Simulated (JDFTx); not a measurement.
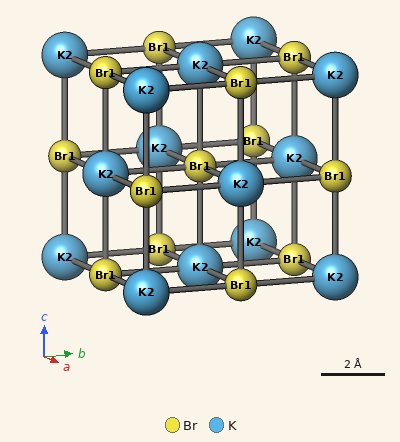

**Figure 1.** The structure (ball-and-stick view of the cell 4 times as large as that of the calculation, set on its symmetry axes, seen slightly off an axis; atoms are numbered from 1 in the order of the input). An atom can appear more than once, as a periodic image.

# Band-structure run of KBr

The run: band-structure run of KBr (Fm-3m, 2 atoms in the cell). Method and program: Kohn-Sham DFT of a periodic cell, PBEsol, PseudoDojo-SR-PBEsol-0.4.1-standard, no spin polarisation (JDFTx 1.7.0 (patched build)).

The structure derives from an entry of the Crystallography Open Database.

Input file:
```
lattice \
    0.0000000000     3.3000000000     3.3000000000 \
    3.3000000000     0.0000000000     3.3000000000 \
    3.3000000000     3.3000000000     0.0000000000
latt-scale 1.889726124626 1.889726124626 1.889726124626
coords-type Lattice
ion Br     0.5000000000     0.5000000000     0.5000000000 1
ion K      0.0000000000     0.0000000000     0.0000000000 1

ion-species pseudo/Br.upf
ion-species pseudo/K.upf
elec-cutoff 37 296
elec-ex-corr gga-PBEsol
elec-smearing Fermi 0.0018374661
elec-n-bands 14
electronic-minimize nIterations 30 energyDiffThreshold 1e-06
davidson-band-ratio 1.3
forces-output-coords Cartesian
include path.kpoints
symmetries none
fix-electron-density run.$VAR

dump-name bands.$VAR
dump End Ecomponents EigStats BandEigs Kpoints Forces
```

File path.kpoints:
```
kpoint +0.0000000000 +0.0000000000 +0.0000000000 0.020000000000
kpoint +0.0714285714 +0.0000000000 +0.0714285714 0.020000000000
kpoint +0.1428571429 +0.0000000000 +0.1428571429 0.020000000000
kpoint +0.2142857143 +0.0000000000 +0.2142857143 0.020000000000
kpoint +0.2857142857 +0.0000000000 +0.2857142857 0.020000000000
kpoint +0.3571428571 +0.0000000000 +0.3571428571 0.020000000000
kpoint +0.4285714286 +0.0000000000 +0.4285714286 0.020000000000
kpoint +0.5000000000 +0.0000000000 +0.5000000000 0.020000000000
kpoint +0.5000000000 +0.0833333333 +0.5833333333 0.020000000000
kpoint +0.5000000000 +0.1666666667 +0.6666666667 0.020000000000
kpoint +0.5000000000 +0.2500000000 +0.7500000000 0.020000000000
kpoint +0.4375000000 +0.3125000000 +0.7500000000 0.020000000000
kpoint +0.3750000000 +0.3750000000 +0.7500000000 0.020000000000
kpoint +0.3281250000 +0.3281250000 +0.6562500000 0.020000000000
kpoint +0.2812500000 +0.2812500000 +0.5625000000 0.020000000000
kpoint +0.2343750000 +0.2343750000 +0.4687500000 0.020000000000
kpoint +0.1875000000 +0.1875000000 +0.3750000000 0.020000000000
kpoint +0.1406250000 +0.1406250000 +0.2812500000 0.020000000000
kpoint +0.0937500000 +0.0937500000 +0.1875000000 0.020000000000
kpoint +0.0468750000 +0.0468750000 +0.0937500000 0.020000000000
kpoint +0.0000000000 +0.0000000000 +0.0000000000 0.020000000000
kpoint +0.0833333333 +0.0833333333 +0.0833333333 0.020000000000
kpoint +0.1666666667 +0.1666666667 +0.1666666667 0.020000000000
kpoint +0.2500000000 +0.2500000000 +0.2500000000 0.020000000000
kpoint +0.3333333333 +0.3333333333 +0.3333333333 0.020000000000
kpoint +0.4166666667 +0.4166666667 +0.4166666667 0.020000000000
kpoint +0.5000000000 +0.5000000000 +0.5000000000 0.020000000000
kpoint +0.5250000000 +0.4500000000 +0.5250000000 0.020000000000
kpoint +0.5500000000 +0.4000000000 +0.5500000000 0.020000000000
kpoint +0.5750000000 +0.3500000000 +0.5750000000 0.020000000000
kpoint +0.6000000000 +0.3000000000 +0.6000000000 0.020000000000
kpoint +0.6250000000 +0.2500000000 +0.6250000000 0.020000000000
kpoint +0.5625000000 +0.2500000000 +0.6875000000 0.020000000000
kpoint +0.5000000000 +0.2500000000 +0.7500000000 0.020000000000
kpoint +0.5000000000 +0.2916666667 +0.7083333333 0.020000000000
kpoint +0.5000000000 +0.3333333333 +0.6666666667 0.020000000000
kpoint +0.5000000000 +0.3750000000 +0.6250000000 0.020000000000
kpoint +0.5000000000 +0.4166666667 +0.5833333333 0.020000000000
kpoint +0.5000000000 +0.4583333333 +0.5416666667 0.020000000000
kpoint +0.5000000000 +0.5000000000 +0.5000000000 0.020000000000
kpoint +0.4791666667 +0.4791666667 +0.5416666667 0.020000000000
kpoint +0.4583333333 +0.4583333333 +0.5833333333 0.020000000000
kpoint +0.4375000000 +0.4375000000 +0.6250000000 0.020000000000
kpoint +0.4166666667 +0.4166666667 +0.6666666667 0.020000000000
kpoint +0.3958333333 +0.3958333333 +0.7083333333 0.020000000000
kpoint +0.3750000000 +0.3750000000 +0.7500000000 0.020000000000
kpoint +0.6250000000 +0.2500000000 +0.6250000000 0.020000000000
kpoint +0.5833333333 +0.1666666667 +0.5833333333 0.020000000000
kpoint +0.5416666667 +0.0833333333 +0.5416666667 0.020000000000
kpoint +0.5000000000 +0.0000000000 +0.5000000000 0.020000000000
```

Hardware: 1 thread of Arm Neoverse V2, 24 GiB of memory available, shared host.

Command:
```bash
jdftx -c 1 -i bands.in -o bands.out
```

Log:
```
*************** JDFTx 1.7.0 (patched build) ***************

Input parsed successfully to the following command list (including defaults):
[... the input with its defaults ...]

---------- Initializing the Grid ----------
R =
[            0       6.2361       6.2361  ]
[       6.2361            0       6.2361  ]
[       6.2361       6.2361            0  ]
unit cell volume = 485.03
G =
[  -0.503776   0.503776   0.503776  ]
[   0.503776  -0.503776   0.503776  ]
[   0.503776   0.503776  -0.503776  ]
Minimum fftbox size, Smin = [  72  72  72  ]
Chosen fftbox size, S = [  72  72  72  ]

---------- Initializing tighter grid for wavefunction operations ----------
R =
[            0       6.2361       6.2361  ]
[       6.2361            0       6.2361  ]
[       6.2361       6.2361            0  ]
unit cell volume = 485.03
G =
[  -0.503776   0.503776   0.503776  ]
[   0.503776  -0.503776   0.503776  ]
[   0.503776   0.503776  -0.503776  ]
Minimum fftbox size, Smin = [  52  52  52  ]
Chosen fftbox size, S = [  54  54  54  ]

---------- Exchange Correlation functional ----------
Initalized PBEsol GGA exchange.
Initalized PBEsol GGA correlation.

---------- Setting up pseudopotentials ----------
Width of ionic core gaussian charges (only for fluid interactions / plotting) set to 0

Reading pseudopotential file 'pseudo/Br.upf':
  'Br' pseudopotential, 'PBESOL' functional
  Generated using ONCVPSP code by D. R. Hamann
  7 valence electrons, 2 orbitals, 6 projectors, 1001 radial grid points, with lMax = 2
    4S    l: 0   occupation:  2.0   eigenvalue: -0.739906
    4P    l: 1   occupation:  5.0   eigenvalue: -0.288675
  Core radius for overlap checks: 1.88 bohrs.

Reading pseudopotential file 'pseudo/K.upf':
  'K' pseudopotential, 'PBESOL' functional
  Generated using ONCVPSP code by D. R. Hamann
  9 valence electrons, 3 orbitals, 6 projectors, 1001 radial grid points, with lMax = 2
    3S    l: 0   occupation:  2.0   eigenvalue: -1.296039
    3P    l: 1   occupation:  6.0   eigenvalue: -0.690783
    4S    l: 0   occupation:  1.0   eigenvalue: -0.084574
  WARNING: large normalization error in atomic orbital 2s (integral: 0.981092).
  Core radius for overlap checks: 1.56 bohrs.

Initialized 2 species with 2 total atoms.

Folded 50 k-points by 1x1x1 to 50 k-points.

---------- Setting up k-points, bands, fillings ----------
No reducable k-points.
Computing the number of bands and number of electrons
Calculating initial fillings.
nElectrons:  16.000000   nBands: 14   nStates: 50

----- Setting up reduced wavefunction bases (one per k-point) -----
average nbasis = 5206.640 , ideal nbasis = 5213.928

---------- Setting up ewald sum ----------
Optimum gaussian width for ewald sums = 2.832327 bohr.
Real space sum over 1331 unit cells with max indices [  5  5  5  ]
Reciprocal space sum over 2197 terms with max indices [  6  6  6  ]

---------- Allocating electronic variables ----------
Reading n from file 'run.n' ... done
Initializing wave functions:  linear combination of atomic orbitals
Note: number of bands (14) exceeds available atomic orbitals (9)

----------- Band structure minimization -------------
Minimization will be done independently for each quantum number.

---- Minimization of quantum number:     0  [ +0.0000000 +0.0000000 +0.0000000 ]  0.040000000 ----
BandDavidson: Iter:   0  Eband: +0.032698634292012
BandDavidson: Iter:   1  Eband: -0.002055378552276  dEband: -3.475401e-02
BandDavidson: Iter:   2  Eband: -0.012200418526585  dEband: -1.014504e-02
BandDavidson: Iter:   3  Eband: -0.014885226371119  dEband: -2.684808e-03
[... 1016 lines of inner loops ...]
BandDavidson: Iter:  16  Eband: -0.012683295868080  dEband: -1.301627e-06
BandDavidson: Iter:  17  Eband: -0.012684045610639  dEband: -7.497426e-07
BandDavidson: Converged (dEband<1.000000e-06)
	FillingsUpdate:  mu: +0.100000000  nElectrons: 16.000000

Dumping 'bands.eigStats' ...
	eMin: -0.976947 at state 0 ( [ +0.000000 +0.000000 +0.000000 ] spin 0 )
	HOMO: +0.037769 at state 0 ( [ +0.000000 +0.000000 +0.000000 ] spin 0 )
	mu  : +0.100000
	LUMO: +0.195135 at state 20 ( [ +0.000000 +0.000000 +0.000000 ] spin 0 )
	eMax: +0.440365 at state 14 ( [ +0.281250 +0.281250 -0.437500 ] spin 0 )
	HOMO-LUMO gap: +0.157366
	Optical gap  : +0.157366 at state 20 ( [ +0.000000 +0.000000 +0.000000 ] spin 0 )
Done!
```

Results in brief:

```csv
quantity,value
outcome,converged
space group (tolerance 0.01 Å),Fm-3m (225)
electrons treated,16
gap on the band path,4.28 eV
wall time,72 s
peak memory,0.15 GiB
```

Notes:

Notes on the run: WARNING: large normalization error in atomic orbital 2s (integral: 0.981092).
